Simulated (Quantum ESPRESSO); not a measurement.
# Monolayer HfNCl, strain +1 %: surface electronic structure, part 3 of 3

Wanted: the bands by layer, the work function or ionisation potential, and valence spectra of monolayer HfNCl, strain +1 %. Spin–orbit coupling is left out of the bands unless a step names it.

Quantum ESPRESSO 7.5; DFT, PBEsol, plane waves, ultrasoft GBRV pseudopotentials, scalar-relativistic.

So far, gap on the k-mesh (eV): step 2 (relaxation) 2.36.

## 5. Bands by layer

The bands are solved at chosen points on the fixed potential, and their plane-wave coefficients give each state's share by layer.

Input file bands.in:

```
&control
  calculation = 'bands'
  prefix = 'pes'
  outdir = './tmp'
  pseudo_dir = './pp'
  verbosity = 'high'
/
&system
  ibrav = 0
  nat = 6
  ntyp = 3
  ecutwfc = 40.0
  ecutrho = 200.0
  occupations = 'smearing'
  nbnd = 32
  smearing = 'fd'
  degauss = 0.00147
/
&electrons
  conv_thr = 3.6e-08
  mixing_beta = 0.3
  electron_maxstep = 120
  mixing_mode = 'local-TF'
  diago_full_acc = .true.
/
ATOMIC_SPECIES
Cl 35.4500 cl_pbesol_v1.4.uspp.F.UPF
Hf 178.4900 hf_pbesol_v1.uspp.F.UPF
N 14.0070 n_pbesol_v1.2.uspp.F.UPF
CELL_PARAMETERS angstrom
 3.600232790 0.000000000 0.000000000
 -1.800116400 3.117891610 0.000000000
 0.000000000 0.000000000 21.205205550
ATOMIC_POSITIONS crystal
Cl 0.333333330 0.666666670 0.643035580
Hf 0.666666670 0.333333330 0.559948020
N 0.000000000 0.000000000 0.540057080
N 0.666666670 0.333333330 0.459942920
Hf 0.000000000 0.000000000 0.440051980
Cl 0.333333330 0.666666670 0.356964420
K_POINTS crystal
48
 0.33333333 0.33333333 0.00000000 1
 0.31666667 0.31666667 0.00000000 1
 0.30000000 0.30000000 0.00000000 1
 0.28333333 0.28333333 0.00000000 1
 0.26666667 0.26666667 0.00000000 1
 0.25000000 0.25000000 0.00000000 1
 ! [... 40 more points ...]
 0.36666667 0.26666667 0.00000000 1
 0.35000000 0.30000000 0.00000000 1
```

Command:

```bash
> OMP_NUM_THREADS=1 mpirun -n 4 pw.x -nk 4 -in bands.in > bands.out
```

Log:

```text
[banner, memory and clock lines left out]
Program PWSCF v.7.5 starts

          URL

     Atomic positions and unit cell read from directory:
     ./tmp/pes.save/

     Message from routine setup:
     using ibrav=0 with symmetry is DISCOURAGED, use correct ibrav instead

     G-vector sticks info

     bravais-lattice index     =            0
     lattice parameter (alat)  =       6.8035  a.u.
     unit-cell volume          =    1606.3149 (a.u.)^3
     number of atoms/cell      =            6
     number of atomic types    =            3
     number of electrons       =        48.00
     number of Kohn-Sham states=           32
     kinetic-energy cutoff     =      40.0000  Ry
     charge density cutoff     =     200.0000  Ry
     Exchange-correlation= SLA  PW   PSX  PSC
                           (   1   4  10   8   0   0   0)

     celldm(1)=   6.803454  celldm(2)=   0.000000  celldm(3)=   0.000000
     celldm(4)=   0.000000  celldm(5)=   0.000000  celldm(6)=   0.000000

     crystal axes: (cart. coord. in units of alat)
               a(1) = (   1.000000   0.000000   0.000000 )
               a(2) = (  -0.500000   0.866025   0.000000 )
               a(3) = (   0.000000   0.000000   5.889954 )

     reciprocal axes: (cart. coord. in units 2 pi/alat)
               b(1) = (  1.000000  0.577351 -0.000000 )
               b(2) = (  0.000000  1.154701  0.000000 )
               b(3) = (  0.000000 -0.000000  0.169781 )

     PseudoPot. # 1 for Cl read from file:
     ./pp/cl_pbesol_v1.4.uspp.F.UPF
     Pseudo is Ultrasoft + core correction, Zval =  7.0
     Generated by new atomic code, or converted to UPF format
     Using radial grid of  909 points,  6 beta functions with:
                l(1) =   0
                l(2) =   0
                l(3) =   1
                l(4) =   1
                l(5) =   2
                l(6) =   2
     Q(r) pseudized with  8 coefficients,  rinner =    1.300   1.300   1.300
                                                       1.300   1.300

     PseudoPot. # 2 for Hf read from file:
     ./pp/hf_pbesol_v1.uspp.F.UPF
     Pseudo is Ultrasoft + core correction, Zval = 12.0
     Generated by new atomic code, or converted to UPF format
     Using radial grid of  921 points,  8 beta functions with:
                l(1) =   0
                l(2) =   0
                l(3) =   0
                l(4) =   1
                l(5) =   1
                l(6) =   2
                l(7) =   2
                l(8) =   3
     Q(r) pseudized with  6 coefficients,  rinner =    1.200   1.200   1.200
                                                       1.200   1.200   1.200
                                                       1.200

     PseudoPot. # 3 for N  read from file:
     ./pp/n_pbesol_v1.2.uspp.F.UPF
     Pseudo is Ultrasoft + core correction, Zval =  5.0
     Generated by new atomic code, or converted to UPF format
     Using radial grid of  729 points,  4 beta functions with:
                l(1) =   0
                l(2) =   0
                l(3) =   1
                l(4) =   1
     Q(r) pseudized with  8 coefficients,  rinner =    0.900   0.900   0.900

     atomic species   valence    mass     pseudopotential
     Cl                7.00    35.45000     Cl( 1.00)
     Hf               12.00   178.49000     Hf( 1.00)
     N                 5.00    14.00700     N ( 1.00)

     12 Sym. Ops., with inversion, found ( 6 have fractional translation)

                                    s                        frac. trans.

      isym =  1     identity

 cryst.   s( 1) = (     1          0          0      )
                  (     0          1          0      )
                  (     0          0          1      )

 cart.    s( 1) = (  1.0000000 -0.0000000  0.0000000 )
                  (  0.0000000  1.0000000  0.0000000 )
                  (  0.0000000  0.0000000  1.0000000 )

      isym =  2     180 deg rotation - cart. axis [1,0,0]

 cryst.   s( 2) = (     1          0          0      )    f =(  0.3333333 )
                  (    -1         -1          0      )       ( -0.3333333 )
                  (     0          0         -1      )       (  0.0000000 )

 cart.    s( 2) = (  1.0000000  0.0000000  0.0000000 )    f =(  0.5000000 )
                  (  0.0000000 -1.0000000  0.0000000 )       ( -0.2886750 )
                  (  0.0000000  0.0000000 -1.0000000 )       (  0.0000000 )

      isym =  3     120 deg rotation - cryst. axis [0,0,1]

 cryst.   s( 3) = (     0          1          0      )
                  (    -1         -1          0      )
                  (     0          0          1      )

 cart.    s( 3) = ( -0.5000000 -0.8660258  0.0000000 )
                  (  0.8660250 -0.5000000  0.0000000 )
                  (  0.0000000  0.0000000  1.0000000 )

      isym =  4     120 deg rotation - cryst. axis [0,0,-1]

 cryst.   s( 4) = (    -1         -1          0      )
                  (     1          0          0      )
                  (     0          0          1      )

 cart.    s( 4) = ( -0.5000000  0.8660258  0.0000000 )
                  ( -0.8660250 -0.5000000  0.0000000 )
                  (  0.0000000  0.0000000  1.0000000 )

      isym =  5     180 deg rotation - cryst. axis [0,1,0]

 cryst.   s( 5) = (    -1         -1          0      )    f =(  0.3333333 )
                  (     0          1          0      )       ( -0.3333333 )
                  (     0          0         -1      )       (  0.0000000 )

 cart.    s( 5) = ( -0.5000000 -0.8660258  0.0000000 )    f =(  0.5000000 )
                  ( -0.8660250  0.5000000  0.0000000 )       ( -0.2886750 )
                  (  0.0000000  0.0000000 -1.0000000 )       (  0.0000000 )

      isym =  6     180 deg rotation - cryst. axis [1,1,0]

 cryst.   s( 6) = (     0          1          0      )    f =(  0.3333333 )
                  (     1          0          0      )       ( -0.3333333 )
                  (     0          0         -1      )       (  0.0000000 )

 cart.    s( 6) = ( -0.5000000  0.8660258  0.0000000 )    f =(  0.5000000 )
                  (  0.8660250  0.5000000  0.0000000 )       ( -0.2886750 )
                  (  0.0000000  0.0000000 -1.0000000 )       (  0.0000000 )

      isym =  7     inversion

 cryst.   s( 7) = (    -1          0          0      )    f =(  0.3333333 )
                  (     0         -1          0      )       ( -0.3333333 )
                  (     0          0         -1      )       (  0.0000000 )

 cart.    s( 7) = ( -1.0000000  0.0000000  0.0000000 )    f =(  0.5000000 )
                  (  0.0000000 -1.0000000  0.0000000 )       ( -0.2886750 )
                  (  0.0000000  0.0000000 -1.0000000 )       (  0.0000000 )

[...]
5        Hf     tau(   5) = (  0.0000000  0.0000000  0.4400520  )
         6        Cl     tau(   6) = (  0.3333333  0.6666667  0.3569644  )

     number of k points=    48  Fermi-Dirac smearing, width (Ry)=  0.0015
                       cart. coord. in units 2pi/alat
        k(    1) = (   0.3333333   0.5773505   0.0000000), wk =   0.0416667
        k(    2) = (   0.3166667   0.5484830   0.0000000), wk =   0.0416667
        k(    3) = (   0.3000000   0.5196155   0.0000000), wk =   0.0416667
        k(    4) = (   0.2833333   0.4907480   0.0000000), wk =   0.0416667
        k(    5) = (   0.2666667   0.4618804   0.0000000), wk =   0.0416667
        k(    6) = (   0.2500000   0.4330129   0.0000000), wk =   0.0416667
        k(    7) = (   0.2333333   0.4041454   0.0000000), wk =   0.0416667
        k(    8) = (   0.2166667   0.3752779   0.0000000), wk =   0.0416667
        k(    9) = (   0.2000000   0.3464103   0.0000000), wk =   0.0416667
        k(   10) = (   0.1833333   0.3175428   0.0000000), wk =   0.0416667
        k(   11) = (   0.1666667   0.2886753   0.0000000), wk =   0.0416667
        k(   12) = (   0.1500000   0.2598077   0.0000000), wk =   0.0416667
        k(   13) = (   0.1333333   0.2309402   0.0000000), wk =   0.0416667
        k(   14) = (   0.1166667   0.2020727   0.0000000), wk =   0.0416667
        k(   15) = (   0.1000000   0.1732052   0.0000000), wk =   0.0416667
        k(   16) = (   0.0833333   0.1443376   0.0000000), wk =   0.0416667
[...]
cryst. coord.
[...]
k(   41) = (   0.4666667   0.0666667   0.0000000), wk =   0.0416667
        k(   42) = (   0.4500000   0.1000000   0.0000000), wk =   0.0416667
        k(   43) = (   0.4333333   0.1333333   0.0000000), wk =   0.0416667
        k(   44) = (   0.4166667   0.1666667   0.0000000), wk =   0.0416667
        k(   45) = (   0.4000000   0.2000000   0.0000000), wk =   0.0416667
        k(   46) = (   0.3833333   0.2333333   0.0000000), wk =   0.0416667
        k(   47) = (   0.3666667   0.2666667   0.0000000), wk =   0.0416667
        k(   48) = (   0.3500000   0.3000000   0.0000000), wk =   0.0416667

     Dense  grid:    76813 G-vectors     FFT dimensions: (  36,  36, 192)

     Smooth grid:    54995 G-vectors     FFT dimensions: (  27,  27, 162)

     Dynamical RAM for                 wfc:       3.35 MB

     Dynamical RAM for     wfc (w. buffer):       3.35 MB

     Dynamical RAM for           str. fact:       3.52 MB

     Dynamical RAM for           local pot:       0.00 MB

     Dynamical RAM for          nlocal pot:      10.89 MB

     Dynamical RAM for                qrad:       8.18 MB

     Dynamical RAM for          rho,v,vnew:       9.21 MB

     Dynamical RAM for           G-vectors:       4.81 MB

     Dynamical RAM for          h,s,v(r/c):       0.19 MB

     Dynamical RAM for          <psi|beta>:       0.05 MB

     Dynamical RAM for                 psi:       6.70 MB

     Dynamical RAM for                hpsi:       6.70 MB

     Dynamical RAM for                spsi:       6.70 MB

     Dynamical RAM for      wfcinit/wfcrot:       6.72 MB

     Dynamical RAM for           addusdens:     112.22 MB

     Check: negative core charge=   -0.000016

     The potential is recalculated from file :
     ./tmp/pes.save/charge-density

     negative rho (up, down):  2.615E-01 0.000E+00
     Starting wfcs are   42 randomized atomic wfcs

     Band Structure Calculation
     Davidson diagonalization with overlap

     Computing kpt #:     1  of    12 on this pool

     Computing kpt #:     2  of    12 on this pool

     Computing kpt #:     3  of    12 on this pool

     Computing kpt #:     4  of    12 on this pool

     Computing kpt #:     5  of    12 on this pool

     Computing kpt #:     6  of    12 on this pool

     Computing kpt #:     7  of    12 on this pool

     Computing kpt #:     8  of    12 on this pool

     Computing kpt #:     9  of    12 on this pool

     Computing kpt #:    10  of    12 on this pool

     Computing kpt #:    11  of    12 on this pool

     Computing kpt #:    12  of    12 on this pool

     ethr =  7.50E-11,  avg # of iterations = 58.8

     End of band structure calculation

          k = 0.3333 0.5774 0.0000 (  6885 PWs)   bands (ev):

   -61.0859 -61.0859 -30.0526 -30.0526 -29.9473 -29.8193 -29.7486 -29.7486
   -14.4986 -14.4960 -12.5384 -12.5383  -4.7876  -4.7876  -4.0217  -3.8857
    -3.8857  -3.3466  -3.2672  -2.4529  -2.4529  -1.5308  -1.5308  -0.3161
     2.0403   3.4117   5.2302   5.2302   5.5954   5.9750   6.5470   6.5470

          k = 0.3167 0.5485 0.0000 (  6887 PWs)   bands (ev):

   -61.0866 -61.0852 -30.0561 -30.0505 -29.9447 -29.8177 -29.7540 -29.7432
   -14.5006 -14.4983 -12.5812 -12.5027  -4.8829  -4.6929  -4.0508  -3.9243
    -3.7928  -3.3669  -3.2796  -2.5098  -2.3589  -1.6307  -1.4317  -0.3282
     2.0595   3.4315   5.2216   5.2245   5.5756   5.9609   6.4855   6.6061

          k = 0.3000 0.5196 0.0000 (  6877 PWs)   bands (ev):

   -61.0875 -61.0846 -30.0610 -30.0485 -29.9378 -29.8131 -29.7597 -29.7374
   -14.5071 -14.5054 -12.6328 -12.4734  -4.9522  -4.6254  -4.1126  -3.8838
    -3.7018  -3.4246  -3.3142  -2.5140  -2.2476  -1.7172  -1.3473  -0.3654
     2.1197   3.4908   5.1963   5.1985   5.5261   5.9182   6.4377   6.6613

          k = 0.2833 0.4907 0.0000 (  6867 PWs)   bands (ev):

   -61.0884 -61.0840 -30.0656 -30.0458 -29.9283 -29.8058 -29.7655 -29.7316
   -14.5191 -14.5176 -12.6926 -12.4519  -4.9933  -4.5839  -4.1553  -3.8188
    -3.6551  -3.4684  -3.3642  -2.4763  -2.1333  -1.7858  -1.2804  -0.4277
     2.2247   3.5871   5.1261   5.1579   5.4785   5.8521   6.4119   6.7175

          k = 0.2667 0.4619 0.0000 (  6867 PWs)   bands (ev):

[...]
k = 0.2500 0.4330 0.0000 (  6861 PWs)   bands (ev):

[...]
k = 0.2333 0.4041 0.0000 (  6861 PWs)   bands (ev):

[...]
k = 0.2167 0.3753 0.0000 (  6857 PWs)   bands (ev):

[...]
k = 0.2000 0.3464 0.0000 (  6863 PWs)   bands (ev):

[...]
k = 0.1833 0.3175 0.0000 (  6845 PWs)   bands (ev):

[...]
k = 0.1667 0.2887 0.0000 (  6855 PWs)   bands (ev):

[...]
k = 0.1500 0.2598 0.0000 (  6847 PWs)   bands (ev):

[...]
k = 0.1333 0.2309 0.0000 (  6831 PWs)   bands (ev):

[...]
k = 0.1167 0.2021 0.0000 (  6831 PWs)   bands (ev):

[...]
k = 0.1000 0.1732 0.0000 (  6833 PWs)   bands (ev):

[...]
k = 0.0833 0.1443 0.0000 (  6817 PWs)   bands (ev):

[...]
k = 0.4667 0.3464 0.0000 (  6888 PWs)   bands (ev):

[...]
k = 0.4500 0.3753 0.0000 (  6898 PWs)   bands (ev):

[...]
k = 0.4333 0.4041 0.0000 (  6888 PWs)   bands (ev):

[...]
k = 0.4167 0.4330 0.0000 (  6889 PWs)   bands (ev):

[...]
k = 0.4000 0.4619 0.0000 (  6881 PWs)   bands (ev):

[...]
k = 0.3833 0.4907 0.0000 (  6879 PWs)   bands (ev):

[...]
k = 0.3667 0.5196 0.0000 (  6871 PWs)   bands (ev):

   -61.0873 -61.0847 -30.0591 -30.0545 -29.9357 -29.8137 -29.7571 -29.7397
   -14.5049 -14.5041 -12.6218 -12.4790  -5.0350  -4.5416  -4.0438  -4.0308
    -3.6219  -3.3952  -3.3079  -2.5667  -2.2274  -1.7569  -1.3099  -0.3603
     2.1115   3.4875   5.1767   5.2225   5.5312   5.9325   6.3796   6.6567

          k = 0.3500 0.5485 0.0000 (  6871 PWs)   bands (ev):

   -61.0866 -61.0852 -30.0553 -30.0518 -29.9443 -29.8178 -29.7534 -29.7437
   -14.5003 -14.4981 -12.5787 -12.5044  -4.9045  -4.6709  -4.0278  -3.9715
    -3.7691  -3.3620  -3.2789  -2.5215  -2.3521  -1.6405  -1.4221  -0.3275
     2.0585   3.4310   5.2174   5.2289   5.5771   5.9629   6.4739   6.6091

     XML data file, pseudopotentials, collected wavefunctions

                                        0.00s GPU  (     761 calls)
```

Elapsed: 53 s, on 4 MPI ranks of Intel Xeon at 2.70GHz, shared host; 3.5 min of CPU time.

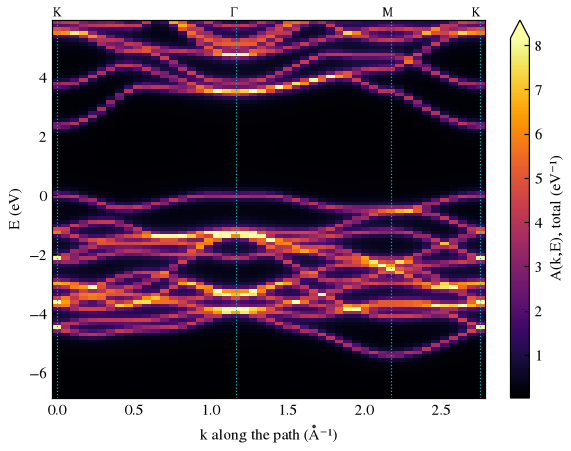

A(k,E), total over k along the path and E. Zero: valence-band maximum.

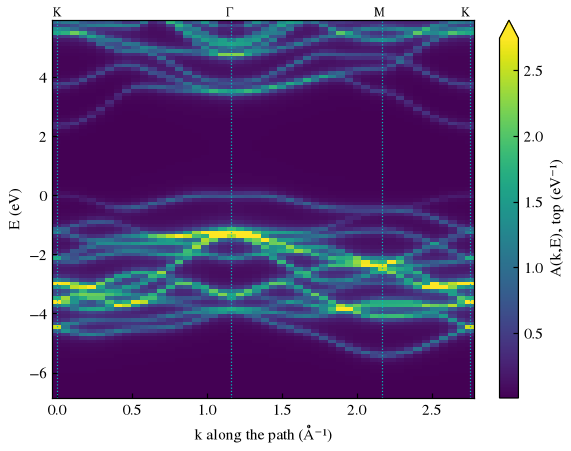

A(k,E), top over k along the path and E. Zero: valence-band maximum.

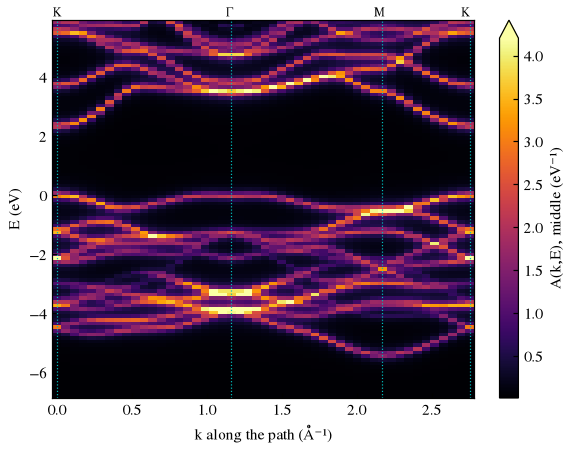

A(k,E), middle over k along the path and E. Zero: valence-band maximum.

Peaks of A(k,E) at the labelled points: for each region the eleven nearest the zero at most, each over 6 % of that point's highest, and the highest may be left out; weight and spread sum the levels within three half widths or 0.3 eV, so near peaks share levels. Peaks of the spectral function, the first 40 of 91 rows:

```csv
point,weight on,E (eV),A (1/eV),weight near the peak,rms spread of levels (eV)
K,total,-4.48,8.025,2,0
K,total,-3.58,9.231,3,0.064
K,total,-3,6.692,2,0.04
K,total,-2.14,8.133,2,0
K,total,-1.22,8.048,2,0
K,total,0,4.049,1,0
K,total,2.36,4.008,1,0
K,total,3.72,4,1,0
K,total,5.54,8.185,2,0
K,top,-4.48,2.531,0.631,0
K,top,-3.58,3.683,0.969,0.036
K,top,-3,2.852,0.862,0.04
K,top,-2.14,1.673,0.406,0
K,top,-1.22,1.537,0.381,0
K,top,2.36,0.425,0.105,0
K,top,3.72,0.606,0.151,0
K,top,5.54,2.278,0.559,0
K,middle,-4.48,2.964,0.738,0
K,middle,-3.7,3.664,1.063,0.054
K,middle,-2.98,1.012,0.275,0.039
K,middle,-2.14,4.787,1.187,0
K,middle,-1.22,4.973,1.238,0
K,middle,0,3.623,0.901,0
K,middle,2.36,3.158,0.79,0
K,middle,3.72,2.787,0.699,0
K,middle,5.54,3.627,0.883,0
Γ,total,-3.9,12.19,3,0
Γ,total,-3.3,9.117,3,0.069
Γ,total,-2.12,4.167,1,0
Γ,total,-1.28,13.67,4,0.033
Γ,total,-0.02,4.027,1,0
Γ,total,3.48,8.186,2,0
Γ,total,3.82,4.516,1,0
Γ,total,4.74,8.366,2,0
Γ,total,5.08,5.681,2,0.065
Γ,total,5.18,5.538,2,0.065
Γ,total,5.72,4.184,1,0
Γ,top,-3.9,2.217,0.539,0
Γ,top,-3.44,1.97,0.721,0.073
Γ,top,-3.3,1.704,0.721,0.073
```

States with weight above 0.08 nearest the zero at K of the zone, within the window kept, -5.4 to 5.9 eV (levels that the program groups as degenerate share a row):

```csv
E (eV),"weight, total","weight, top","weight, middle"
-4.47,2.00,0.63,0.74
-3.71,1.00,0.07,0.85
-3.57,2.00,0.89,0.21
-3.03,1.00,0.44,0.12
-2.95,1.00,0.42,0.16
-2.14,2.00,0.41,1.19
-1.21,2.00,0.38,1.24
0.00,1.00,0.05,0.90
2.36,1.00,0.10,0.79
3.73,1.00,0.15,0.70
```

States with weight above 0.08 nearest the zero at Γ of the zone, within the window kept, -5.4 to 5.9 eV (levels that the program groups as degenerate share a row):

```csv
E (eV),"weight, total","weight, top","weight, middle"
-3.90,3.00,0.54,1.92
-3.44,1.00,0.41,0.19
-3.29,2.00,0.32,1.37
-2.11,1.00,0.31,0.38
-1.31,2.00,0.80,0.41
-1.25,2.00,0.85,0.31
-0.01,1.00,0.20,0.60
3.49,2.00,0.45,1.10
3.82,1.00,0.18,0.64
4.75,2.00,0.54,0.93
```

States with weight above 0.08 nearest the zero at M of the zone, within the window kept, -5.4 to 5.9 eV (levels that the program groups as degenerate share a row):

```csv
E (eV),"weight, total","weight, top","weight, middle"
-3.59,1.00,0.32,0.35
-2.96,1.00,0.15,0.69
-2.56,1.00,0.40,0.21
-2.50,1.00,0.18,0.64
-2.38,1.00,0.48,0.04
-2.20,1.00,0.38,0.23
-1.22,1.00,0.19,0.61
-0.57,1.00,0.04,0.92
-0.47,1.00,0.16,0.68
3.51,1.00,0.11,0.77
```

## 6. What came out

* ionisation potential: 6.73 eV
* electron affinity (Kohn–Sham): 4.37 eV

In words: The valence top of monolayer HfNCl, strain +1 % lies 6.73 eV below the vacuum and the lowest empty level 4.37 eV. The gap on the path is nearly direct (the least direct gap, at K, is within 0.03 eV). The structure comes from a computed Materials Project entry, not from a measurement. The strain counts from the parent's lattice, not from this functional's own. Spin–orbit coupling is left out, which matters for the heavy atoms here. The affinity uses the Kohn–Sham gap, which is too small, so the true affinity is lower and the true ionisation potential usually higher.

[Logs are printed without paths, hosts, clocks, repeated set-up lines and the standing remarks that a program may print on its own settings, such as how far it seeks lower states.]

[Hosts, paths, dates, database ids (printed as entryN), source tags and the programs' standing remarks are cut or masked in the printed files.]

[Maps of the electrostatic potential energy from the unnamed code leave out the sawtooth potential of an applied field or a dipole correction, so their vacuum need not be flat; work functions include it.]
